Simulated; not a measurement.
**Geometry relaxation of C$_{2}$H$_{7}$InO**

The run: geometry relaxation of C$_{2}$H$_{7}$InO. Method and program: RKS PBE0-D4/def2-SVP.

The input holds or restrains some coordinates. Figures and captions count atoms from 1; the log counts them from 0 in places.

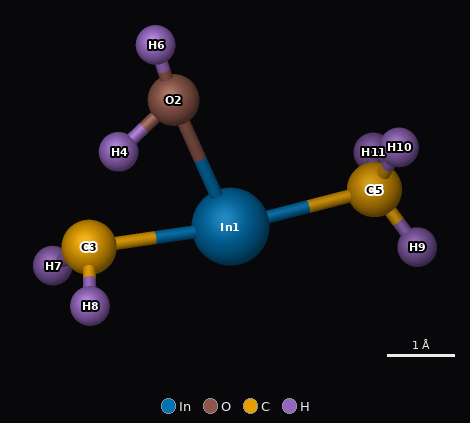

Figure 1. The input geometry (ball-and-stick view, seen at a tilt; atoms are numbered from 1 in the order of the input). Sticks mark near contacts.

## Results in brief

- outcome: converged under the restraints of the input
- total energy: −9398.9602 eV
- mean-field energy: −9398.8089 eV
- dispersion energy: −0.1512 eV
- SCF solution under orbital rotations: stable
- largest force (length of the vector) at the end, held atoms and coordinates included: 0.286 eV/Å
- dipole moment: 2.90 D
- hardware: 8 threads of Arm Neoverse N1, 23 GiB of memory available, shared host
- wall time: 25 s (CPU time 2.6 min)
- peak memory: 0.25 GiB

## Input
```yaml
crystal:
  periodic: [false, false, false]
  atoms:
    - {symbol: In, position_ang: [-0.219400, 0.229100, 0.538100]}
    - {symbol: O, position_ang: [0.779600, -0.058700, -1.569500]}
    - {symbol: C, position_ang: [0.540400, 2.188200, -0.283500]}
    - {symbol: H, position_ang: [0.848600, 1.052200, -1.312000]}
    - {symbol: C, position_ang: [-0.921200, -1.892000, 1.165400]}
    - {symbol: H, position_ang: [1.139100, -0.267200, -2.432700]}
    - {symbol: H, position_ang: [-0.331400, 2.857800, -0.303400]}
    - {symbol: H, position_ang: [1.230300, 2.582000, 0.476600]}
    - {symbol: H, position_ang: [-1.016400, -2.005600, 2.244400]}
    - {symbol: H, position_ang: [-0.171000, -2.584200, 0.786700]}
    - {symbol: H, position_ang: [-1.878500, -2.101800, 0.689900]}
basis:
  gaussian: {orbitals: def2-SVP}
hamiltonian: {xc: pbe0, dispersion: d4}
relax: {f_tol: 0.04, max_steps: 150, escape_saddle: false, constraints: [{distance: [1, 3]}, {distance: [0, 1]}, {distance: [2, 3]}]}
```

Run as:
```bash
dft run in.yaml --threads 8 --pin off --events-out ev --progress --plain --max-ram 19148MiB
```

## The program's output
```
Functional definition: PBE0
  name "PBE0"
  cite "Adamo & Barone, J. Chem. Phys. 110, 6158 (1999) doi:10.1063/1.478522"
  cite "Perdew, Burke & Ernzerhof, Phys. Rev. Lett. 77, 3865 (1996) doi:10.1103/PhysRevLett.77.3865"
  parent pbe
  parameter a = 0.25
  parameter kappa = 0.804
  parameter beta = 0.06672455060314922
  exchange = (1 - a)*pbe_x(kappa = kappa, mu = beta*pi^2/3) + a*exact_x
  correlation = pbe_c(beta = beta)
1223 factors; integrals over basis functions are off by at most 3.9e-4 eV
mean field evaluation 1: about -9384.6105 eV, gradient 7.5e1 eV
mean field evaluation 2: about -9338.5554 eV, gradient 1.4e2 eV
mean field evaluation 4: about -9398.0445 eV, gradient 1.3e1 eV
mean field evaluation 8: about -9398.4788 eV, gradient 4.0e-1 eV
mean field evaluation 16: about -9398.4993 eV, gradient 3.0e-5 eV
mean field -9398.49929223 eV, -345.3884784578 hartree, gradient 3.0e-5 eV, S^2 0.000000; 0 other end points of the search recorded, 0 dependent functions left out
the calculation of the forces begins
reference -9398.49932654 eV, -345.3884797186 hartree; 24, 24 occupied and 79, 79 virtual orbitals, 1223 factors
relax step   1: F+E_penalty+E_count = -9398.64659284 eV  Δ(F+E_penalty+E_count) = +0.000e0 eV  max|allowed force component| = 1.261e0 eV/Å  Δτ_max = 0.0000 Å  (28 SCF iters, accepted)
  distance O 1 - H 3 held at 1.142439 Å   reaction = +6.1793e-1 eV/Å
  distance In 0 - O 1 held at 2.350065 Å   reaction = +4.1804e-1 eV/Å
  distance C 2 - H 3 held at 1.563104 Å   reaction = +6.5920e-1 eV/Å
these checks for a lower state are left out or cut short: starts, cluster_reference, orbital_swaps, neighbouring_geometries, increment
1223 factors; integrals over basis functions are off by at most 3.9e-4 eV
mean field -9398.72732100 eV, -345.3968583605 hartree, gradient 9.6e-6 eV, S^2 0.000000; 0 other end points of the search recorded, 0 dependent functions left out
[... from here on the field's lines of each further geometry are left out, up to the last ...]
relax step   2: F+E_penalty+E_count = -9398.87861849 eV  Δ(F+E_penalty+E_count) = -2.320e-1 eV  max|allowed force component| = 8.120e-1 eV/Å  Δτ_max = 0.1957 Å  (30 SCF iters, accepted)
relax step   3: F+E_penalty+E_count = -9398.92058747 eV  Δ(F+E_penalty+E_count) = -4.197e-2 eV  max|allowed force component| = 3.394e-1 eV/Å  Δτ_max = 0.1084 Å  (30 SCF iters, accepted)
relax step   4: F+E_penalty+E_count = -9398.93539981 eV  Δ(F+E_penalty+E_count) = -1.481e-2 eV  max|allowed force component| = 2.023e-1 eV/Å  Δτ_max = 0.0350 Å  (30 SCF iters, accepted)
relax step   5: F+E_penalty+E_count = -9398.94069100 eV  Δ(F+E_penalty+E_count) = -5.291e-3 eV  max|allowed force component| = 5.856e-1 eV/Å  Δτ_max = 0.0711 Å  (30 SCF iters, accepted)
relax step   6: F+E_penalty+E_count = -9398.94259024 eV  Δ(F+E_penalty+E_count) = -1.899e-3 eV  max|allowed force component| = 5.691e-1 eV/Å  Δτ_max = 0.0179 Å  (30 SCF iters, accepted)
relax step   7: F+E_penalty+E_count = -9398.75685445 eV  Δ(F+E_penalty+E_count) = +1.857e-1 eV  max|allowed force component| = 2.920e0 eV/Å  Δτ_max = 0.1946 Å  (30 SCF iters, rejected (line search))
relax step   8: F+E_penalty+E_count = -9398.95122239 eV  Δ(F+E_penalty+E_count) = -8.632e-3 eV  max|allowed force component| = 2.504e-2 eV/Å  Δτ_max = 0.0890 Å  (30 SCF iters, accepted)
relax step   9: F+E_penalty+E_count = -9398.94540135 eV  Δ(F+E_penalty+E_count) = +5.821e-3 eV  max|allowed force component| = 8.705e-1 eV/Å  Δτ_max = 0.0982 Å  (30 SCF iters, rejected (line search))
relax step  10: F+E_penalty+E_count = -9398.95301230 eV  Δ(F+E_penalty+E_count) = -1.790e-3 eV  max|allowed force component| = 1.723e-1 eV/Å  Δτ_max = 0.0455 Å  (29 SCF iters, accepted)
relax step  11: F+E_penalty+E_count = -9398.95438032 eV  Δ(F+E_penalty+E_count) = -1.368e-3 eV  max|allowed force component| = 2.751e-1 eV/Å  Δτ_max = 0.0484 Å  (28 SCF iters, accepted)
relax step  12: F+E_penalty+E_count = -9398.95535106 eV  Δ(F+E_penalty+E_count) = -9.707e-4 eV  max|allowed force component| = 4.406e-1 eV/Å  Δτ_max = 0.0717 Å  (30 SCF iters, accepted)
relax step  13: F+E_penalty+E_count = -9398.95895911 eV  Δ(F+E_penalty+E_count) = -3.608e-3 eV  max|allowed force component| = 6.981e-2 eV/Å  Δτ_max = 0.0737 Å  (30 SCF iters, accepted)
relax step  14: F+E_penalty+E_count = -9398.95970669 eV  Δ(F+E_penalty+E_count) = -7.476e-4 eV  max|allowed force component| = 7.113e-2 eV/Å  Δτ_max = 0.0458 Å  (30 SCF iters, accepted)
the calculation of the forces begins
reference -9398.80894667 eV, -345.3998580487 hartree; 24, 24 occupied and 79, 79 virtual orbitals, 1223 factors
relax step  15: F+E_penalty+E_count = -9398.96011958 eV  Δ(F+E_penalty+E_count) = -4.129e-4 eV  max|allowed force component| = 2.771e-2 eV/Å  Δτ_max = 0.0172 Å  (30 SCF iters, accepted)
  distance O 1 - H 3 held at 1.142439 Å   reaction = -3.1225e-2 eV/Å
  distance In 0 - O 1 held at 2.350065 Å   reaction = +2.7177e-1 eV/Å
  distance C 2 - H 3 held at 1.563104 Å   reaction = +1.8599e-1 eV/Å
1223 factors; integrals over basis functions are off by at most 3.7e-4 eV
mean field evaluation 128: about -9398.8089 eV, gradient 8.7e-2 eV
```

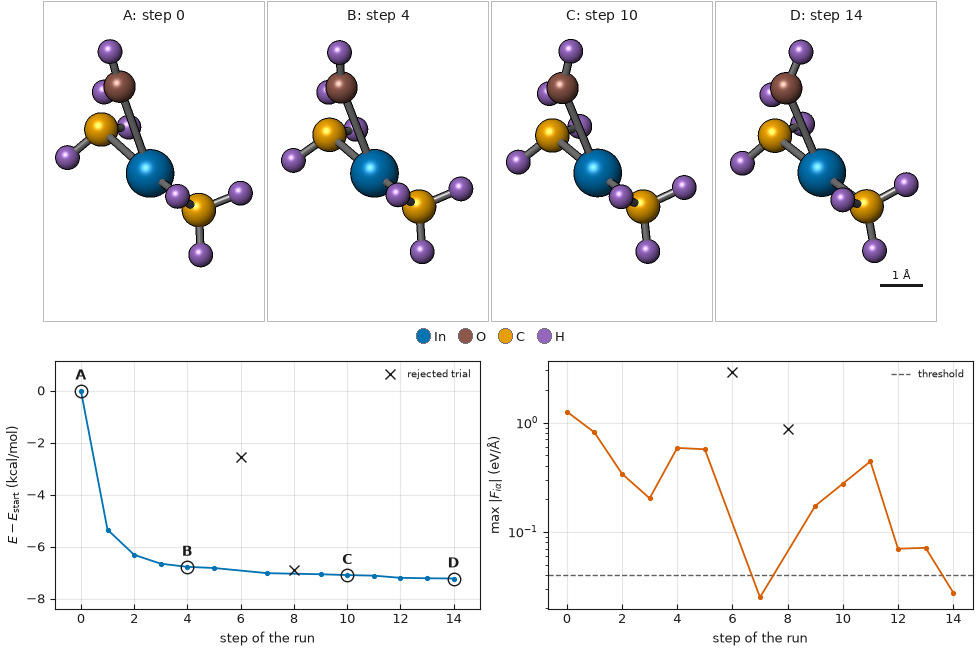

Figure 2. Frames of the restrained relaxation (ball-and-stick view, seen at a tilt) above the curves, on which the letters mark them (the first geometry is step 0 here and step 1 in the log).

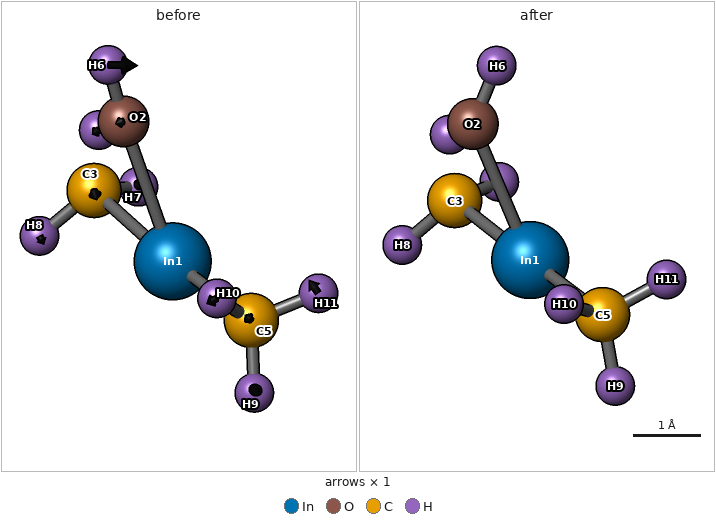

Figure 3. Before (left) and after (right) the restrained relaxation, at one scale (ball-and-stick view, seen at a tilt). The black arrows give the displacements, at true length. The atom that moves furthest after the best rigid fit is H6 (0.48 Å). By element the largest moves are H 0.48 Å, C 0.20 Å, O 0.15 Å, In 0.05 Å. Among the contacts that change: In1–C5 2.321 → 2.144 Å, In1–C3 2.256 → 2.092 Å, C5–H10 1.089 → 1.100 Å, C3–H7 1.099 → 1.106 Å. Among the angles that change: In1–O2–H6 173.8° → 135.8°, In1–C3–H8 105.7° → 112.5°, In1–C3–H7 105.6° → 108.9°. The energy falls by 7.23 kcal/mol in 14 geometry steps. The largest force component goes from 1.3 to 0.028 eV/Å. The line search rejected the trial steps at points 6, 8 (counted from 0) and went back. (Atoms are counted from 1 in the order of the input.)

```
mean field -9398.80891205 eV, -345.3998567764 hartree, gradient 1.9e-5 eV, S^2 0.000000; 1 other end points of the search recorded, 0 dependent functions left out
the calculation of the forces begins
reference -9398.80894667 eV, -345.3998580487 hartree; 24, 24 occupied and 79, 79 virtual orbitals, 1223 factors
Total energy: -9398.96015421 eV, -345.4054148230 hartree
Atom 0 at    -0.201734     0.192448     0.514536 Å, force     0.146964    -0.034678    -0.242860 eV/Å
Atom 1 at     0.923927    -0.097046    -1.527984 Å, force    -0.144683     0.004596     0.204765 eV/Å
Atom 2 at     0.527998     2.036986    -0.149648 Å, force     0.049677    -0.111152    -0.123767 eV/Å
Atom 3 at     0.964927     1.008395    -1.242529 Å, force    -0.054900     0.140327     0.165547 eV/Å
Atom 4 at    -0.842511    -1.769663     1.094300 Å, force    -0.001649     0.007519    -0.006254 eV/Å
Atom 5 at     0.665881    -0.269254    -2.441344 Å, force     0.003641    -0.007848     0.004648 eV/Å
Atom 6 at    -0.327671     2.692888    -0.397093 Å, force     0.005098     0.007116    -0.002948 eV/Å
Atom 7 at     1.153313     2.541661     0.606791 Å, force    -0.005011     0.003263    -0.000815 eV/Å
Atom 8 at    -1.110767    -1.802727     2.159297 Å, force     0.001062     0.000476    -0.009503 eV/Å
Atom 9 at    -0.032292    -2.484745     0.890878 Å, force    -0.008338    -0.000384     0.004929 eV/Å
Atom 10 at    -1.720970    -2.049143     0.492796 Å, force     0.008140    -0.009236     0.006257 eV/Å
Dipole moment:    -0.427946    -0.403140     0.136076 e Å
```

## Trajectory as extended XYZ (Å, eV, eV/Å), 10 of the 15 frames kept, from step=1 to step=15
```
11
Properties=species:S:1:pos:R:3:forces:R:3 step=1 energy=-9398.64659
In   -0.2194    0.2291    0.5381    0.0589  -0.3662  -0.2973
O     0.7796   -0.0587   -1.5695   -0.1574   0.6958   0.5911
C     0.5404    2.1882   -0.2835   -0.4060  -1.4840   0.2974
H     0.8486    1.0522   -1.3120    0.0060  -0.0032  -0.0028
C    -0.9212   -1.8920    1.1654    0.4877   1.2607  -0.4101
H     1.1391   -0.2672   -2.4327    0.0066  -0.2742  -0.1416
H    -0.3314    2.8578   -0.3034   -0.2274   0.1454  -0.1259
H     1.2303    2.5820    0.4766    0.2665   0.0578   0.1138
H    -1.0164   -2.0056    2.2444    0.0097   0.1552   0.3409
H    -0.1710   -2.5842    0.7867    0.2702  -0.2129  -0.1587
H    -1.8785   -2.1018    0.6899   -0.3146   0.0257  -0.2067
11
Properties=species:S:1:pos:R:3:forces:R:3 step=3 energy=-9398.92059
In   -0.2176    0.2061    0.5312    0.1052  -0.1862  -0.2886
O     0.7825   -0.1002   -1.5733   -0.0187   0.4333   0.1717
C     0.4654    2.0326   -0.1837   -0.0446   0.4328   0.2979
H     0.8386    1.0086   -1.3042   -0.0246  -0.0736   0.0479
C    -0.8540   -1.7455    1.0995   -0.0370  -0.0829   0.1190
H     1.1004   -0.3508   -2.4490   -0.0897  -0.0981   0.1447
H    -0.3974    2.7405   -0.2383    0.2849  -0.2133  -0.1078
H     1.1850    2.4595    0.5578   -0.1468  -0.1394  -0.3394
H    -0.9747   -1.8171    2.1909   -0.0077  -0.0305  -0.0609
H    -0.1092   -2.4773    0.7548   -0.0301  -0.0078   0.0089
H    -1.8189   -1.9566    0.6142    0.0091  -0.0343   0.0065
11
Properties=species:S:1:pos:R:3:forces:R:3 step=4 energy=-9398.93540
In   -0.2198    0.2004    0.5372    0.1453  -0.0820  -0.3339
O     0.7816   -0.0822   -1.5700   -0.0406   0.3589   0.2100
C     0.4669    2.0418   -0.1784    0.0052   0.1885   0.1122
H     0.8440    1.0277   -1.3065   -0.0884  -0.0437   0.1668
C    -0.8610   -1.7639    1.1086    0.0068   0.0274   0.0325
H     1.0883   -0.3432   -2.4452   -0.0623  -0.1287   0.0683
H    -0.3808    2.7577   -0.2591    0.1502  -0.1699  -0.0438
H     1.2028    2.4775    0.5336   -0.1100  -0.1261  -0.1793
H    -0.9958   -1.8419    2.1968    0.0032   0.0072  -0.0264
H    -0.1088   -2.4911    0.7721   -0.0077  -0.0170   0.0013
H    -1.8173   -1.9829    0.6109   -0.0018  -0.0146  -0.0078
11
Properties=species:S:1:pos:R:3:forces:R:3 step=6 energy=-9398.94259
In   -0.2221    0.2046    0.5341    0.2034  -0.0647  -0.3626
O     0.8431   -0.0746   -1.5420   -0.2996   0.3221   0.9089
C     0.4658    2.0502   -0.1693   -0.0125  -0.0651  -0.1013
H     0.8510    1.0419   -1.2999    0.0261   0.0933   0.1914
C    -0.8579   -1.7615    1.0981   -0.0022   0.0077   0.0191
H     1.0137   -0.3848   -2.4254    0.0797  -0.2054  -0.5691
H    -0.3830    2.7531   -0.2780    0.0746  -0.0376   0.0047
H     1.1995    2.4834    0.5382   -0.0573  -0.0252  -0.0850
H    -0.9861   -1.8444    2.1863   -0.0047  -0.0003  -0.0120
H    -0.1078   -2.4867    0.7534    0.0052  -0.0158   0.0063
H    -1.8161   -1.9813    0.6044   -0.0127  -0.0089  -0.0004
11
Properties=species:S:1:pos:R:3:forces:R:3 step=7 energy=-9398.75685 accepted=F
In   -0.2254    0.2096    0.5252    0.3701  -0.0028  -0.3484
O     0.9777   -0.0357   -1.4787   -0.7255  -1.8283  -2.5907
C     0.4578    2.0726   -0.1442   -0.1454  -0.4679  -0.5509
H     0.8542    1.0840   -1.2882    0.0829   0.3616   0.3088
C    -0.8523   -1.7630    1.0814   -0.0351  -0.0381  -0.0507
H     0.8487   -0.4879   -2.4193    0.4120   1.6074   2.9200
H    -0.3835    2.7651   -0.2987   -0.0096   0.1530   0.1154
H     1.2140    2.4891    0.5320    0.0440   0.1707   0.1487
H    -1.0045   -1.8450    2.1660   -0.0121   0.0112   0.0099
H    -0.0910   -2.4866    0.7574    0.0322   0.0132   0.0155
H    -1.7956   -2.0026    0.5671   -0.0135   0.0200   0.0223
11
Properties=species:S:1:pos:R:3:forces:R:3 step=9 energy=-9398.94540 accepted=F
In   -0.1948    0.1950    0.5307    0.1542  -0.0604  -0.3374
O     0.9198   -0.0741   -1.5207   -0.2359  -0.3630  -0.5144
C     0.4878    2.0478   -0.1531    0.1022  -0.1361  -0.1836
H     0.9262    1.0391   -1.2638   -0.1083   0.2066   0.1421
C    -0.8524   -1.7663    1.0941    0.0169  -0.0083   0.0048
H     0.8305   -0.3647   -2.4552    0.0758   0.3406   0.8705
H    -0.3739    2.7149   -0.3366   -0.0097  -0.0018  -0.0099
H     1.1664    2.5340    0.5675    0.0092   0.0099   0.0279
H    -1.0283   -1.8316    2.1769    0.0015   0.0027  -0.0113
H    -0.0904   -2.5009    0.7951   -0.0159   0.0097   0.0105
H    -1.7908   -1.9933    0.5651    0.0099   0.0001   0.0009
11
Properties=species:S:1:pos:R:3:forces:R:3 step=10 energy=-9398.95301
In   -0.2037    0.1951    0.5291    0.1739  -0.0535  -0.3393
O     0.8906   -0.0740   -1.5331   -0.1536  -0.0485   0.1853
C     0.4837    2.0476   -0.1562    0.0769  -0.1562  -0.1693
H     0.9051    1.0383   -1.2729   -0.0662   0.1705   0.1452
C    -0.8531   -1.7674    1.0981    0.0028   0.0009   0.0055
H     0.8870   -0.3566   -2.4579   -0.0223   0.0823   0.1723
H    -0.3734    2.7252   -0.3222   -0.0052  -0.0035  -0.0073
H     1.1765    2.5196    0.5616   -0.0020  -0.0020   0.0105
H    -1.0234   -1.8297    2.1819   -0.0020   0.0009  -0.0068
H    -0.0947   -2.5046    0.7973   -0.0039   0.0161   0.0029
H    -1.7944   -1.9937    0.5744    0.0017  -0.0070   0.0010
11
Properties=species:S:1:pos:R:3:forces:R:3 step=12 energy=-9398.95535
In   -0.1971    0.1896    0.5172    0.1896  -0.0512  -0.2699
O     0.9218   -0.0822   -1.5314   -0.2214  -0.1341  -0.1233
C     0.5043    2.0434   -0.1504    0.0610  -0.1289  -0.1509
H     0.9363    1.0265   -1.2562   -0.0556   0.1919   0.1219
C    -0.8462   -1.7697    1.0958   -0.0261  -0.0229   0.0113
H     0.7738   -0.3172   -2.4640    0.0552   0.1418   0.4406
H    -0.3601    2.7038   -0.3510    0.0186   0.0012  -0.0136
H     1.1656    2.5370    0.5836   -0.0281  -0.0262  -0.0040
H    -1.0667   -1.8061    2.1725   -0.0002  -0.0066  -0.0343
H    -0.0701   -2.5100    0.8497   -0.0165   0.0471   0.0008
H    -1.7613   -2.0154    0.5341    0.0235  -0.0120   0.0213
11
Properties=species:S:1:pos:R:3:forces:R:3 step=13 energy=-9398.95896
In   -0.2041    0.1935    0.5127    0.1429  -0.0257  -0.2660
O     0.9324   -0.0917   -1.5244   -0.1348  -0.0315   0.3439
C     0.5130    2.0443   -0.1538   -0.0141  -0.1279  -0.1872
H     0.9546    1.0158   -1.2450   -0.0719   0.1954   0.1168
C    -0.8449   -1.7695    1.0918    0.0059  -0.0330   0.0017
H     0.7074   -0.2991   -2.4377   -0.0118   0.0178  -0.0635
H    -0.3386    2.7162   -0.3803    0.0495  -0.0686   0.0098
H     1.1566    2.5338    0.5947    0.0366   0.0288   0.0480
H    -1.0818   -1.8094    2.1641    0.0009   0.0072  -0.0092
H    -0.0502   -2.4944    0.8605   -0.0097   0.0279   0.0055
H    -1.7442   -2.0396    0.5173    0.0065   0.0095   0.0001
11
Properties=species:S:1:pos:R:3:forces:R:3 step=15 energy=-9398.96012
In   -0.2017    0.1924    0.5145    0.1470  -0.0347  -0.2429
O     0.9239   -0.0970   -1.5280   -0.1447   0.0046   0.2048
C     0.5280    2.0370   -0.1496    0.0497  -0.1112  -0.1238
H     0.9649    1.0084   -1.2425   -0.0549   0.1403   0.1655
C    -0.8425   -1.7697    1.0943   -0.0016   0.0075  -0.0063
H     0.6659   -0.2693   -2.4413    0.0036  -0.0078   0.0046
H    -0.3277    2.6929   -0.3971    0.0051   0.0071  -0.0029
H     1.1533    2.5417    0.6068   -0.0050   0.0033  -0.0008
H    -1.1108   -1.8027    2.1593    0.0011   0.0005  -0.0095
H    -0.0323   -2.4847    0.8909   -0.0083  -0.0004   0.0049
H    -1.7210   -2.0491    0.4928    0.0081  -0.0092   0.0063
```
